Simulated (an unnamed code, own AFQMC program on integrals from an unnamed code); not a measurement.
# H₂S (singlet): AFQMC on the coupled-cluster ladder as a free ligand, def2-TZVP, part 2 of 2

unnamed code, Gaussian basis, and an in-house AFQMC program on its integrals; all values are calculated; def2-TZVP, frozen cores. Earlier steps stand in the parts before.

## 10. CCSDTQ on RHF

in.yaml reads:

```yaml
crystal:
  periodic: [false, false, false]
  atoms:
    - {symbol: S, position_ang: [0.052667, 1.335492, -0.225221]}
    - {symbol: H, position_ang: [-0.941186, 1.901757, 0.489963]}
    - {symbol: H, position_ang: [-0.582180, 1.574851, -1.391242]}
basis:
  gaussian: {orbitals: def2-TZVP}
magnetization: {spin_polarized: false}
correlation: {method: ccsdtq, electrons: outside_noble_gas}
```

Launch:

```sh
dft run in.yaml --threads 1 --pin off --events-out ev --progress --plain --max-ram 15360MiB --backend cuda --devices 0, --max-vram 18GiB
```

Standard output, cut to the lines that bear on the results:

```text
Functional definition: HF
  name "HF"
  cite "Fock, Z. Phys. 61, 126 (1930) doi:10.1007/BF01340294"
  parent pbe
[...]
628 factors; integrals over basis functions are off by at most 2.2e-7 eV
[...]
mean field -10849.34847446 eV, -398.7062024838 hartree, gradient 5.8e-6 eV, S^2 0.000000; 0 other end points of the search recorded, 0 dependent functions left out
5 core orbitals not correlated: weight in the atoms' cores, before any rotation towards them, 1.000 or more for the frozen orbitals, at most 0.000 for the correlated occupied ones
reference -10849.34847446 eV, -398.7062024838 hartree; 4, 4 occupied and 40, 40 virtual orbitals, 628 factors
second order -4.94340558 eV of doubles, -0.00000000 eV of singles
cycle   1  -5.46067028 eV  change   -5.2e-1 eV  update   6.1e-2
[...]
cycle  12  -5.87371702 eV  change   -3.0e-7 eV  update   4.2e-7
Total energy: -10855.22219148 eV, -398.9220576030 hartree
```

It took 3.6 s on 1 × NVIDIA H100 80GB HBM3 with 1 thread of AMD EPYC 7R13 (Zen 3), shared host; peak host memory 1.8 GiB.

From the report: correlation -5.8737 eV; T1 0.009; largest double amplitude 0.05.

## 11. Phaseless AFQMC, CISD trial on RHF

It reads the integrals that the CCSD(T) run on this determinant wrote.

Launch:

```sh
afqmc ham --method phaseless --trial cisd --walkers 4000 --populations 20 --least-time 60 --time-step 0.005 --steps-per-block 50 --equilibration-blocks 28 --max-blocks 4000 --target-error 0.0001 --factor-cut 1e-05 --seed 4748 --release-times 0.24,0.5,1,1.5 --release-step 0.02 --release-every 3 --taylor-order 6
```

Standard output:

```text
orbitals 44  electrons 4 4  factors 308 of 317
reference energy -398.70620246 Eh
CCSD correlation -0.20738063 Eh in 9 cycles, weight of the determinant in the CISD state 0.9069
energy of the start -398.913586 Eh
 block  time / (1/Eh)  mean weight  energy / Eh
     1     0.250  0.9999  -398.912350
     2     0.500  0.9998  -398.914395
     3     0.750  0.9997  -398.916505
     4     1.000  0.9999  -398.918128
     5     1.250  1.0003  -398.919049
     6     1.500  0.9999  -398.920116
     7     1.750  1.0000  -398.921238
     8     2.000  0.9999  -398.921004
     9     2.250  0.9996  -398.921221
    10     2.500  1.0001  -398.920952
    11     2.750  1.0002  -398.921440
    13     3.250  1.0000  -398.921688
    15     3.750  1.0002  -398.922122
    17     4.250  1.0003  -398.922469
    19     4.750  1.0001  -398.922307
    21     5.250  0.9997  -398.922021
    23     5.750  1.0000  -398.922047
    25     6.250  1.0000  -398.921959
    27     6.750  1.0001  -398.921864
    29     7.250  1.0000  -398.922140
    31     7.750  1.0001  -398.921964
    33     8.250  1.0001  -398.921955
    35     8.750  0.9996  -398.922209
    37     9.250  1.0000  -398.921662
    39     9.750  1.0005  -398.921857
    41    10.250  1.0000  -398.921793
    43    10.750  1.0001  -398.922327
    45    11.250  1.0000  -398.922540
    47    11.750  1.0000  -398.922119
    49    12.250  1.0000  -398.921614
    51    12.750  1.0003  -398.922391
    53    13.250  0.9999  -398.921787
    55    13.750  0.9998  -398.922233
    57    14.250  0.9999  -398.922084
    59    14.750  1.0000  -398.921617
    61    15.250  0.9998  -398.921834
    63    15.750  1.0002  -398.921926
    65    16.250  1.0000  -398.922295
    67    16.750  1.0000  -398.921116
    69    17.250  1.0003  -398.922305
    71    17.750  0.9997  -398.922457
    73    18.250  1.0001  -398.921773
    75    18.750  1.0000  -398.922723
    77    19.250  1.0001  -398.922160
    79    19.750  1.0001  -398.922343
    81    20.250  0.9999  -398.921886
    83    20.750  0.9997  -398.922210
    85    21.250  0.9997  -398.921626
    87    21.750  0.9999  -398.921647
error from the spread of 20 populations
released: time / (1/Eh)  energy / Eh  error  mean overlap
  0.24  -398.921936  0.000081  0.9992
  0.50  -398.922001  0.000078  0.9985
  1.00  -398.922063  0.000075  0.9949
  1.50  -398.922058  0.000051  0.9967
energy -398.921992 +/- 0.000095 Eh
```

Energy -10855.2204 ± 0.0026 eV. Caveats: constraint bias not in the error.

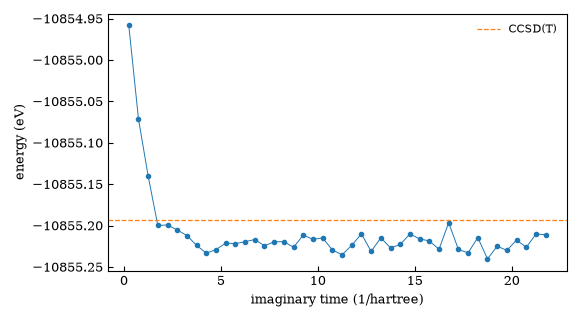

Block energies along the walk.

## 12. Phaseless AFQMC, single-determinant trial on RHF

It reads the integrals that the CCSD(T) run on this determinant wrote.

Launch:

```sh
afqmc ham --method phaseless --trial hf --walkers 4000 --populations 20 --least-time 40 --time-step 0.005 --steps-per-block 20 --equilibration-blocks 112 --max-blocks 4000 --target-error 0.00051 --factor-cut 1e-05 --seed 6418 --taylor-order 6
```

Standard output:

```text
orbitals 44  electrons 4 4  factors 308 of 317
reference energy -398.70620246 Eh
CCSD correlation -0.20738063 Eh in 9 cycles, weight of the determinant in the CISD state 0.9069
energy of the start -398.706202 Eh
 block  time / (1/Eh)  mean weight  energy / Eh
     1     0.100  1.0007  -398.752866
     2     0.200  1.0013  -398.786894
     3     0.300  1.0011  -398.812772
     4     0.400  1.0012  -398.833364
     5     0.500  1.0015  -398.849463
     6     0.600  1.0009  -398.860648
     7     0.700  1.0009  -398.871011
     8     0.800  1.0009  -398.878798
     9     0.900  1.0005  -398.883973
    10     1.000  1.0005  -398.891671
    13     1.300  0.9999  -398.901874
    25     2.500  1.0000  -398.919436
    37     3.700  1.0000  -398.920400
    49     4.900  0.9999  -398.924241
    61     6.100  1.0000  -398.922887
    73     7.300  0.9999  -398.926772
    85     8.500  1.0001  -398.922510
    97     9.700  0.9995  -398.919023
   109    10.900  0.9999  -398.920248
   121    12.100  1.0002  -398.923003
   133    13.300  1.0001  -398.923162
   145    14.500  1.0002  -398.922301
   157    15.700  0.9998  -398.923450
   169    16.900  1.0000  -398.923189
   181    18.100  0.9999  -398.920281
   193    19.300  1.0000  -398.926842
   205    20.500  1.0002  -398.924152
   217    21.700  1.0001  -398.922516
   229    22.900  1.0002  -398.919095
   241    24.100  1.0001  -398.919604
   253    25.300  1.0001  -398.923016
   265    26.500  1.0002  -398.922027
   277    27.700  0.9999  -398.922885
   289    28.900  0.9999  -398.921287
   301    30.100  1.0000  -398.923735
   313    31.300  0.9999  -398.921648
   325    32.500  0.9998  -398.920004
   337    33.700  0.9998  -398.919751
   349    34.900  1.0003  -398.920344
   361    36.100  1.0002  -398.921502
   373    37.300  0.9998  -398.921841
   385    38.500  1.0000  -398.923045
   397    39.700  1.0000  -398.920646
   409    40.900  1.0000  -398.921751
   421    42.100  1.0000  -398.920452
   433    43.300  0.9999  -398.920216
   445    44.500  1.0001  -398.920449
   457    45.700  0.9998  -398.924249
   469    46.900  1.0001  -398.926216
   481    48.100  1.0000  -398.923904
   493    49.300  1.0001  -398.919432
error from the spread of 20 populations
energy -398.922332 +/- 0.000501 Eh
```

Energy -10855.2297 ± 0.0136 eV. Caveats: constraint bias not in the error.

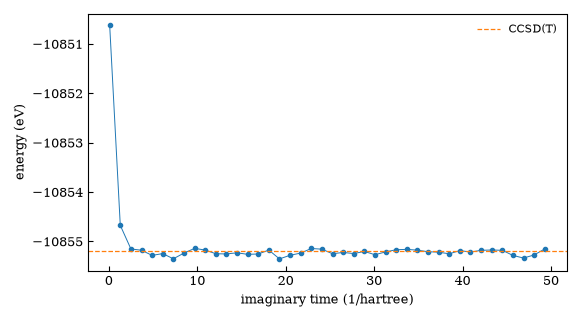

Block energies along the walk.

## 13. Free-projection AFQMC, CISD trial on RHF

It reads the integrals that the CCSD(T) run on this determinant wrote.

Launch:

```sh
afqmc ham --method free --trial cisd --walkers 4000 --time-step 0.03 --max-blocks 4000 --target-error 0.0002 --factor-cut 1e-05 --seed 8152 --times 0,0.3,0.6,1.2,1.8,2.4,3.6,4.8,6 --taylor-order 8
```

Standard output:

```text
orbitals 44  electrons 4 4  factors 308 of 317
reference energy -398.70620246 Eh
CCSD correlation -0.20738063 Eh in 9 cycles, weight of the determinant in the CISD state 0.9069
repeat  energy at the last time / Eh  error
    10  -398.922028  0.000247
    20  -398.922317  0.000195
    30  -398.922273  0.000165
time / (1/Eh)  energy / Eh  error  mean overlap
  0.00  -398.913628  0.000027  1.1026
  0.30  -398.918869  0.000039  1.1031
  0.60  -398.920651  0.000043  1.1014
  1.20  -398.921776  0.000047  1.0986
  1.80  -398.921986  0.000050  1.0999
  2.40  -398.922012  0.000071  1.1040
  3.60  -398.921910  0.000092  1.1157
  4.80  -398.922101  0.000116  1.1155
  6.00  -398.922265  0.000159  1.1059
energy -398.922265 +/- 0.000159 Eh
```

Energy -10855.2278 ± 0.0043 eV. Caveats: remainder of the start not in the error.

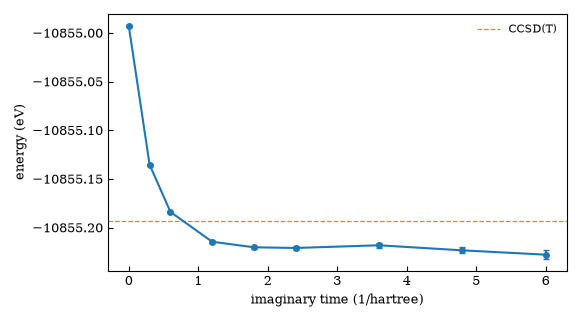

Energy against projection time, with error bars.

## 14. UHF

in.yaml: that of step 10 with these lines changed.

```diff
@@ -8,3 +8,4 @@
   gaussian: {orbitals: def2-TZVP}
-magnetization: {spin_polarized: false}
-correlation: {method: ccsdtq, electrons: outside_noble_gas}
+magnetization: {spin_polarized: true, initial_magnetization: 0}
+hamiltonian: {xc: hf}
+output: {orbitals: {seedname: orbitals}}
```

Launch:

```sh
dft run in.yaml --threads 1 --pin off --events-out ev --progress --plain --max-ram 15360MiB --backend cuda --devices 0, --max-vram 18GiB
```

Standard output:

```text
Functional definition: HF
  name "HF"
  cite "Fock, Z. Phys. 61, 126 (1930) doi:10.1007/BF01340294"
  parent pbe
  exchange = exact_x
  correlation = 0
410 factors; their error is unknown
mean field evaluation 1: about -10848.6558 eV, gradient 7.8e0 eV
mean field evaluation 2: about -10849.1645 eV, gradient 2.9e0 eV
mean field evaluation 4: about -10849.2370 eV, gradient 2.2e-1 eV
mean field evaluation 8: about -10849.3484 eV, gradient 9.8e-5 eV
mean field -10849.34838990 eV, -398.7061993763 hartree, gradient 2.5e-5 eV, S^2 0.000000; 0 other end points of the search recorded, 0 dependent functions left out
reference -10849.34838990 eV, -398.7061993763 hartree; 9, 9 occupied and 40, 40 virtual orbitals, 410 factors
Total energy: -10849.34838990 eV, -398.7061993763 hartree
```

Wall time 1.4 s (1 × NVIDIA H100 80GB HBM3 with 1 thread of AMD EPYC 7R13 (Zen 3), shared host); peak host memory 1.8 GiB.

From the report: ⟨S²⟩ of the determinant 0.000 (pure singlet: 0.00).

## 15. AFQMC on the ladder

On the RHF determinant, counted from CCSDTQ (a yardstick, not exact):

```
                                                              level  energy (eV)  from CCSDTQ (meV)  statistical error (meV)
                                                                 HF  -10849.3485            +5873.7                               
                                                                MP2  -10854.2918             +930.3                               
                                                               CCSD  -10854.9916             +230.6                               
                                                            CCSD(T)  -10855.1937              +28.5                               
                                                           CCSDT(Q)  -10855.2217               +0.5                               
                                                             CCSDTQ  -10855.2222                0.0                               
              Phaseless AFQMC, CISD trial, step 0.005, 4000 walkers  -10855.2204               +1.8                      2.6
Phaseless AFQMC, single-determinant trial, step 0.005, 4000 walkers  -10855.2297               -7.5                     13.6
         Free-projection AFQMC, CISD trial, step 0.03, 4000 walkers  -10855.2278               -5.6                      4.3
```

The functionals' totals stand on their own zeros and serve differences with other points: PBE -10863.510 eV; r2SCAN -10867.485 eV; PBE0 -10864.449 eV; B3LYP -10868.916 eV; wB97M-V -10867.466 eV; B2PLYP -10864.703 eV.

## 16. Outcome

This closing draws on all 2 parts.

| quantity | value |
| --- | --- |
| CCSD(T) on RHF from CCSDTQ | +28.5 meV |
| Phaseless AFQMC, CISD trial on RHF from CCSDTQ | +1.8 ± 2.6 meV |
| Phaseless AFQMC, single-determinant trial on RHF from CCSDTQ | -7.5 ± 13.6 meV |
| Free-projection AFQMC, CISD trial on RHF from CCSDTQ | -5.6 ± 4.3 meV |

On RHF the phaseless walk with the CISD trial lies +1.8 meV from CCSDTQ, within three error bars. Free projection has no constraint; at the last time it gives -5.6 ± 4.3 meV. Error bars are statistical and leave out the constraint, the time step and what remains of the start.
